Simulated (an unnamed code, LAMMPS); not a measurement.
**Which site? a vacancy of O in glassy 77SiO2-12Na2O-12MgO (mol %) (75 atoms)**

At which site of glassy 77SiO2-12Na2O-12MgO (mol %) (75 atoms) does a vacancy of O cost least, and what about the site decides it?

Main program and level: unnamed code; Kohn-Sham DFT, PBE, PAW (set soft_2), plane waves.

### 1. Set-up

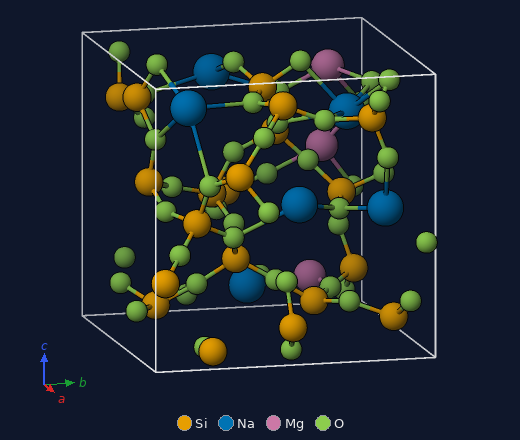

The starting structure, seen slightly off an axis (silicon orange, sodium blue, magnesium pink, oxygen green). Bonds to atoms that aren't drawn are left out. Some periodic images of atoms are drawn too.

The cell holds 75 atoms: 20 Si, 6 Na, 3 Mg and 46 O. Its edges and angles: a = 10.029 Å, b = 10.029 Å, c = 10.029 Å, α = 90.0°, β = 90.0°, γ = 90.0°. 75 atoms (20 Si, 6 Na, 3 Mg, 46 O) placed at random at 2.35 g/cm³, melted at 4000 K for 10 ps at fixed volume with the Morse and Coulomb pair potential with partial charges (Pedone, Malavasi, Menziani, Cormack and Segre, J. Phys. Chem. B 110, 11780 (2006)). Quenched from 4000 K to 300 K at 200 K/ps and fixed volume, held 10 ps at zero pressure, then minimised at fixed cell.

What the set-up can't give: The quench rate of 200 K/ps is many orders above laboratory rates, so the cell is likely richer in defects and strain than a real sample. The starting topology of bonds comes from the classical model, and needn't be the one that DFT or experiment would give. The Brillouin zone is sampled at Γ only, in a cell whose shortest periodic width is 10 Å.

### 2. Single point at the start

The forces at the start show how far the geometry lies from a minimum of this functional.

The input, input.yaml:

```yaml
crystal:
  lattice:
    - [10.02923, 0.0, 0.0]
    - [0.0, 10.02923, 0.0]
    - [0.0, 0.0, 10.02923]
  atoms:
    - { symbol: Si, position: [0.29953, 0.61009, 0.68158] }
    - { symbol: Si, position: [0.0097, 0.51213, 0.41607] }
    - { symbol: Si, position: [0.73242, 0.92126, 0.09579] }
    - { symbol: Si, position: [0.50072, 0.13081, 0.13069] }
    - { symbol: Si, position: [0.97018, 0.2118, 0.0561] }
    - { symbol: Si, position: [0.7871, 0.51086, 0.87157] }
    - { symbol: Si, position: [0.37391, 0.82856, 0.46957] }
    - { symbol: Si, position: [0.2826, 0.38904, 0.46947] }
    - { symbol: Si, position: [0.39065, 0.09338, 0.84471] }
    - { symbol: Si, position: [0.9605, 0.5012, 0.12338] }
    - { symbol: Si, position: [0.49809, 0.51335, 0.88093] }
    - { symbol: Si, position: [0.54257, 0.40672, 0.28904] }
    - { symbol: Si, position: [0.70933, 0.2244, 0.45499] }
    - { symbol: Si, position: [0.84047, 0.81592, 0.82458] }
    - { symbol: Si, position: [0.55592, 0.68276, 0.12866] }
    - { symbol: Si, position: [0.4289, 0.12518, 0.55165] }
    - { symbol: Si, position: [0.31413, 0.88845, 0.18507] }
    - { symbol: Si, position: [0.91226, 0.32407, 0.65388] }
    - { symbol: Si, position: [0.09614, 0.10844, 0.78573] }
    - { symbol: Si, position: [0.93182, 0.05203, 0.29685] }
    - { symbol: Na, position: [0.65774, 0.60378, 0.49209] }
    - { symbol: Na, position: [0.67982, 0.20068, 0.85818] }
    - { symbol: Na, position: [0.5427, 0.80322, 0.78887] }
    - { symbol: Na, position: [0.26715, 0.51923, 0.135] }
    - { symbol: Na, position: [0.17109, 0.41704, 0.87363] }
    - { symbol: Na, position: [0.728, 0.89258, 0.47933] }
    - { symbol: Mg, position: [0.18023, 0.83159, 0.87634] }
    - { symbol: Mg, position: [0.02017, 0.80883, 0.10256] }
    - { symbol: Mg, position: [0.02333, 0.85085, 0.56242] }
    - { symbol: O, position: [0.78049, 0.6612, 0.81216] }
    - { symbol: O, position: [0.00973, 0.14921, 0.19997] }
    - { symbol: O, position: [0.54522, 0.637, 0.97535] }
    - { symbol: O, position: [0.15623, 0.43924, 0.38501] }
    - { symbol: O, position: [0.87082, 0.94517, 0.17661] }
    - { symbol: O, position: [0.06191, 0.61929, 0.12317] }
    - { symbol: O, position: [0.02227, 0.12649, 0.93009] }
    - { symbol: O, position: [0.56865, 0.14886, 0.47354] }
    - { symbol: O, position: [0.66322, 0.3664, 0.38945] }
    - { symbol: O, position: [0.62672, 0.02949, 0.13982] }
    - { symbol: O, position: [0.52369, 0.78172, 0.44335] }
    - { symbol: O, position: [0.99612, 0.96914, 0.40695] }
    - { symbol: O, position: [0.24557, 0.15782, 0.82338] }
    - { symbol: O, position: [0.38358, 0.44028, 0.94952] }
    - { symbol: O, position: [0.95291, 0.41604, 0.53263] }
    - { symbol: O, position: [0.42676, 0.77532, 0.14672] }
    - { symbol: O, position: [0.28574, 0.8414, 0.33622] }
    - { symbol: O, position: [0.80857, 0.13655, 0.36671] }
    - { symbol: O, position: [0.26576, 0.47123, 0.60692] }
    - { symbol: O, position: [0.2073, 0.64853, 0.79823] }
    - { symbol: O, position: [0.32083, 0.23671, 0.50713] }
    - { symbol: O, position: [0.47023, 0.14331, 0.9733] }
    - { symbol: O, position: [0.92417, 0.48797, 0.27947] }
    - { symbol: O, position: [0.37612, 0.9366, 0.85339] }
    - { symbol: O, position: [0.97124, 0.80759, 0.90963] }
    - { symbol: O, position: [0.31051, 0.726, 0.57391] }
    - { symbol: O, position: [0.38192, 0.97768, 0.52949] }
    - { symbol: O, position: [0.7433, 0.90263, 0.93416] }
    - { symbol: O, position: [0.02872, 0.36505, 0.06211] }
    - { symbol: O, position: [0.19633, 0.88632, 0.08446] }
    - { symbol: O, position: [0.81602, 0.22246, 0.04047] }
    - { symbol: O, position: [0.5609, 0.54429, 0.21107] }
    - { symbol: O, position: [0.83848, 0.87214, 0.68024] }
    - { symbol: O, position: [0.51655, 0.27343, 0.202] }
    - { symbol: O, position: [0.83866, 0.52633, 0.02142] }
    - { symbol: O, position: [0.45043, 0.58098, 0.74129] }
    - { symbol: O, position: [0.6407, 0.44186, 0.85737] }
    - { symbol: O, position: [0.41366, 0.43356, 0.38491] }
    - { symbol: O, position: [0.46797, 0.13856, 0.70876] }
    - { symbol: O, position: [0.68238, 0.77641, 0.14706] }
    - { symbol: O, position: [0.3823, 0.0366, 0.19078] }
    - { symbol: O, position: [0.10763, 0.96611, 0.72405] }
    - { symbol: O, position: [0.88261, 0.41772, 0.78176] }
    - { symbol: O, position: [0.01168, 0.65772, 0.47011] }
    - { symbol: O, position: [0.77728, 0.25157, 0.5995] }
    - { symbol: O, position: [0.02147, 0.21684, 0.69295] }
kpoints:
  mp_grid: { grid: [1, 1, 1] }
hamiltonian:
  xc: pbe
scf:
  occupations: { method: fermi_dirac, width: 0.025 }
output:
  forces: true
```

Started as:

```sh
> dft run input.yaml --threads 4 --pin off --max-ram 8192MiB --backend cpu --events-out ev --progress --plain --runs-dir out
```

Numbers of over 12 decimals in the logs are rounded to 6 here.

The log of the run:

```text
[...]
Pseudopotentials: kind: paw
Pseudopotential: Si, paw, valence charge 4, recommended cutoff 420 eV (normal), Si.paw
Pseudopotential: Na, paw, valence charge 9, recommended cutoff 420 eV (normal), Na.paw
Pseudopotential: Mg, paw, valence charge 10, recommended cutoff 420 eV (normal), Mg.paw
Pseudopotential: O, paw, valence charge 6, recommended cutoff 420 eV (normal), O.paw
[... 5 lines on functional and potentials left out ...]
Crystal: 75 atoms, lattice volume = 1008.795 Å³
Basis set: ecut = 420 eV, 19597 PW (Γ), exchange–correlation on 144×144×144 points (8 copies of the dense FFT grid, shifted against one another)
Bands: 295, of which v1, the nominal top of the filled ones, is band 220 counted from 1 (219 counted from 0)
Symmetry: 1 space group operations
Space group: P1 (ITA 1), of the structure as read, at distance tolerance 1.0e-4 Å
k-points: 1
[... 9 lines on functional and potentials left out ...]
Initial density: superposition of atomic densities (neutral atoms: chi_scale 0, normalization atom), corrected by the library's trained network
Initial wavefunctions: pseudopotential atomic-orbital guess
[...]
SCF iter   1: F=—  HF=-53585.584311 eV  |F-HF|=—  |Δ(HF+E_count)|=         —  Δρ=1.94e-3  dr2=4.18e-2  ethr=1.77e-3  ⟨swp⟩=5.0  Hψ=1253  notcnv=0  defer=68
preconditioner: auto → Resta (q_TF=auto, 2.376 Å⁻¹)  ε∞=2.8  [insulator: Δε(μ)=2.965 eV  Ē_g=17.323 eV  σ=0.025 eV  W_gap=1.00  n_scr=250 (ndim 8)  ℏωp=23.5 eV  f_vac=0.160  D(μ)=0.00/eV (n_scr^D=0)  ε∞_Penn≈2.8]
SCF iter   2: F=—  HF=-53585.583589 eV  |F-HF|=—  |Δ(HF+E_count)|=   7.22e-4  Δρ=1.01e-3  dr2=9.67e-3  ethr=9.50e-6  ⟨swp⟩=2.0  Hψ=558  notcnv=0  defer=68
SCF iter   3: F=—  HF=-53585.586606 eV  |F-HF|=—  |Δ(HF+E_count)|=   3.02e-3  Δρ=4.61e-4  dr2=2.81e-3  ethr=2.20e-6  ⟨swp⟩=2.0  Hψ=377  notcnv=0  defer=28
automatic band count: iteration 3 solves 255 bands in place of 295: the levels show a gap, and the empty bands left out lie too high to hold charge; the band table lists the bands solved (type scf.n_extra_bands for more)
SCF iter   4: F=—  HF=-53585.586947 eV  |F-HF|=—  |Δ(HF+E_count)|=   3.41e-4  Δρ=1.36e-4  dr2=2.28e-4  ethr=6.38e-7  ⟨swp⟩=2.0  Hψ=374  notcnv=0  defer=28
SCF iter   5: F=—  HF=-53585.587024 eV  |F-HF|=—  |Δ(HF+E_count)|=   7.74e-5  Δρ=7.28e-5  dr2=5.06e-5  ethr=5.18e-8  ⟨swp⟩=2.0  Hψ=438  notcnv=0  defer=28
SCF iter   6: F=—  HF=-53585.588795 eV  |F-HF|=—  |Δ(HF+E_count)|=   1.77e-3  Δρ=2.31e-5  dr2=4.23e-6  ethr=1.15e-8  ⟨swp⟩=2.0  Hψ=419  notcnv=0  defer=28
SCF iter   7: F=—  HF=-53585.588797 eV  |F-HF|=—  |Δ(HF+E_count)|=   1.85e-6  Δρ=8.76e-6  dr2=7.56e-7  ethr=9.62e-10  ⟨swp⟩=2.0  Hψ=475  notcnv=0  defer=28
SCF iter   8: F=—  HF=-53585.588797 eV  |F-HF|=—  |Δ(HF+E_count)|=   6.67e-7  Δρ=3.80e-6  dr2=1.34e-7  ethr=1.72e-10  ⟨swp⟩=2.0  Hψ=371  notcnv=0  defer=28
SCF iter   9: F=-53585.588797 eV  HF=-53585.588797 eV  |F-HF|=5.73e-9  |Δ(HF+E_count)|=   5.92e-8  Δρ=1.64e-6  dr2=2.39e-8  ethr=2.27e-11  ⟨swp⟩=4.0  Hψ=895  notcnv=0
SCF 1 converged in 9 iterations: F = -53585.588797 eV  dr2 = 2.39e-8
[...]
SCF converged after 9 iterations
Free energy (F): -53585.588797 eV
Harris-Foulkes:  -53585.588797 eV  (|F-HF|=5.73e-9)
Internal energy: -53585.588797 eV  (E = F + TS)
E sigma→0 (E₀):  -53585.588797 eV
Fermi energy:    5.630966 eV
--- Per-component energies (eV) ---
[...]
Σ components = -53585.588797   (vs F -53585.588797, Δ=0.00e0)
--- Forces (eV/Å), atoms counted from 1 ---
  atom   1  Si     1.23291912    -0.58597958    -0.21238761
  atom   2  Si     0.64499524    -0.21165908    -0.13826057
  atom   3  Si    -0.49529643    -0.01354080    -1.08776492
  atom   4  Si    -0.55275906    -1.81412655    -0.21235079
[...]
atom  75  O      0.41615921     0.25334210    -0.69265304
  max |Σ_I F_I| component: 5.28e-5 eV/Å
```

Run time: 7.3 s. Hardware: 4 threads of Arm Neoverse V1, shared host; peak memory 1.2 GiB; 28 s of CPU time.

In the SCF lines HF is the Harris–Foulkes energy and dr2 the Hartree energy of the density residual, in eV; the loop may stop once dr2 is under the threshold and the program's other checks hold. Hψ counts applications of the Hamiltonian.

The r.m.s. force at the start is 0.89 eV/Å.

### 3. Relaxation

The atoms are relaxed in the fixed cell, aiming at the force tolerance of the input.

The input, input.yaml:

```yaml
crystal:
  lattice:
    - [10.02923, 0.0, 0.0]
    - [0.0, 10.02923, 0.0]
    - [0.0, 0.0, 10.02923]
  atoms:
    [... the 75 atom lines of step 2 ...]
kpoints:
  mp_grid: { grid: [1, 1, 1] }
hamiltonian:
  xc: pbe
scf:
  occupations: { method: fermi_dirac, width: 0.025 }
output:
  forces: true
relax:
  f_tol: 0.05
  max_steps: 120
```

The log of the run:

```text
[...]
Crystal: 75 atoms, lattice volume = 1008.795 Å³
Basis set: ecut = 420 eV, 19597 PW (Γ), exchange–correlation on 144×144×144 points (8 copies of the dense FFT grid, shifted against one another)
Bands: 295, of which v1, the nominal top of the filled ones, is band 220 counted from 1 (219 counted from 0)
Symmetry: 1 space group operations
[...]
k-points: 1
[...]
SCF iter   1: F=—  HF=-53585.584311 eV  |F-HF|=—  |Δ(HF+E_count)|=         —  Δρ=1.94e-3  dr2=4.18e-2  ethr=1.77e-3  ⟨swp⟩=5.0  Hψ=1253  notcnv=0  defer=68
[...]
SCF iter   6: F=-53585.588796 eV  HF=-53585.588795 eV  |F-HF|=7.83e-7  |Δ(HF+E_count)|=   1.42e-5  Δρ=2.28e-5  dr2=4.21e-6  ethr=1.16e-8  ⟨swp⟩=3.0  Hψ=925  notcnv=0
SCF 1 converged in 6 iterations: F = -53585.588796 eV  dr2 = 4.21e-6
[...]
relax step   1: F+E_penalty+E_count = -53585.58879563 eV  Δ(F+E_penalty+E_count) = +0.000e0 eV  max|allowed force component| = 2.647e0 eV/Å  Δτ_max = 0.0000 Å  (6 SCF iters, dr2 threshold 6.25e-5 eV, accepted)
[...]
relax step   2: F+E_penalty+E_count = -53587.41307156 eV  Δ(F+E_penalty+E_count) = -1.824e0 eV  max|allowed force component| = 1.946e0 eV/Å  Δτ_max = 0.1948 Å  (6 SCF iters, dr2 threshold 1.00e-4 eV, accepted)
[...]
relax step   3: F+E_penalty+E_count = -53588.80345713 eV  Δ(F+E_penalty+E_count) = -1.390e0 eV  max|allowed force component| = 4.641e-1 eV/Å  Δτ_max = 0.1942 Å  (6 SCF iters, dr2 threshold 1.00e-4 eV, accepted)
relax step   4: F+E_penalty+E_count = -53588.98843815 eV  Δ(F+E_penalty+E_count) = -1.850e-1 eV  max|allowed force component| = 2.673e-1 eV/Å  Δτ_max = 0.2000 Å  (7 SCF iters, dr2 threshold 1.35e-5 eV, accepted)
relax step   5: F+E_penalty+E_count = -53589.06204116 eV  Δ(F+E_penalty+E_count) = -7.360e-2 eV  max|allowed force component| = 2.615e-1 eV/Å  Δτ_max = 0.1997 Å  (7 SCF iters, dr2 threshold 4.47e-6 eV, accepted)
relax step   6: F+E_penalty+E_count = -53589.06617738 eV  Δ(F+E_penalty+E_count) = -4.136e-3 eV  max|allowed force component| = 1.953e-1 eV/Å  Δτ_max = 0.2000 Å  (7 SCF iters, dr2 threshold 2.27e-5 eV, accepted)
relax step   7: F+E_penalty+E_count = -53589.12167051 eV  Δ(F+E_penalty+E_count) = -5.549e-2 eV  max|allowed force component| = 1.301e-1 eV/Å  Δτ_max = 0.1487 Å  (6 SCF iters, dr2 threshold 2.13e-5 eV, accepted)
relax step   8: F+E_penalty+E_count = -53589.12200539 eV  Δ(F+E_penalty+E_count) = -3.349e-4 eV  max|allowed force component| = 2.451e-1 eV/Å  Δτ_max = 0.2000 Å  (7 SCF iters, dr2 threshold 7.51e-6 eV, accepted)
relax step   9: F+E_penalty+E_count = -53589.14332269 eV  Δ(F+E_penalty+E_count) = -2.132e-2 eV  max|allowed force component| = 5.368e-2 eV/Å  Δτ_max = 0.1237 Å  (6 SCF iters, dr2 threshold 2.67e-5 eV, accepted)
relax step  10: F+E_penalty+E_count = -53589.14497268 eV  Δ(F+E_penalty+E_count) = -1.650e-3 eV  max|allowed force component| = 1.199e-1 eV/Å  Δτ_max = 0.2000 Å  (9 SCF iters, accepted)
[...]
relax step  11: F+E_penalty+E_count = -53589.15225865 eV  Δ(F+E_penalty+E_count) = -7.286e-3 eV  max|allowed force component| = 4.918e-2 eV/Å  Δτ_max = 0.0918 Å  (8 SCF iters, accepted)
SCF converged after 8 iterations
Free energy (F): -53589.152259 eV
[...]
Internal energy: -53589.152259 eV  (E = F + TS)
E sigma→0 (E₀):  -53589.152259 eV
Fermi energy:    5.396253 eV
[...]
--- Forces (eV/Å), atoms counted from 1 ---
  atom   1  Si     0.01338140    -0.00989547    -0.04826322
  atom   2  Si     0.03622752    -0.00459844     0.01083516
  atom   3  Si    -0.01509252    -0.01942793     0.01490708
  atom   4  Si    -0.00451746    -0.00607557     0.00160829
  atom   5  Si    -0.00754627    -0.02425753    -0.00468294
  atom   6  Si     0.01442343    -0.01313816     0.00339832
  atom   7  Si     0.01678208    -0.00789827    -0.01253463
  atom   8  Si     0.01020592     0.01790718     0.01341851
  atom   9  Si    -0.01191777    -0.00881853    -0.00176837
  atom  10  Si    -0.02747847     0.00248342     0.02223762
  atom  11  Si     0.02206706     0.02244946    -0.03052164
  atom  12  Si    -0.01326086     0.02306355     0.04917946
  atom  13  Si    -0.01052366    -0.01937731    -0.00028713
  atom  14  Si     0.00546167     0.01380854    -0.00082000
[...]
atom  74  O     -0.00396260    -0.00132729     0.00062898
  atom  75  O     -0.00800596    -0.00297451    -0.00096983
  max |Σ_I F_I| component: 2.89e-5 eV/Å
--- Relaxed structure (11 steps of the walk, 11 accepted, 0 SCFs on fresh bases) ---
  F+E_penalty+E_count = -53589.15225865 eV   max|allowed force component| = 4.918e-2 eV/Å
  atoms:
    - { symbol: Si, position: [0.306303, 0.620658, 0.685829] }
    - { symbol: Si, position: [0.00986366, 0.516864, 0.415077] }
    - { symbol: Si, position: [0.730187, 0.914851, 0.087372] }
    - { symbol: Si, position: [0.493879, 0.122610, 0.122799] }
[...]
- { symbol: O, position: [0.025158, 0.216418, 0.676517] }
```

Elapsed: 67 s, on 4 threads; peak memory 1.2 GiB.

The relaxation converged after 11 steps, 3.56 eV below its start, with a largest force component of 0.049 eV/Å.

[end of part 1 of 3]

[Logs are printed without paths, hosts, clocks, repeated set-up lines and the standing remarks that a program may print on its own settings, such as how far it seeks lower states.]

[Hosts, paths, dates, database ids (printed as entryN), source tags and the programs' standing remarks are cut or masked in the printed files.]
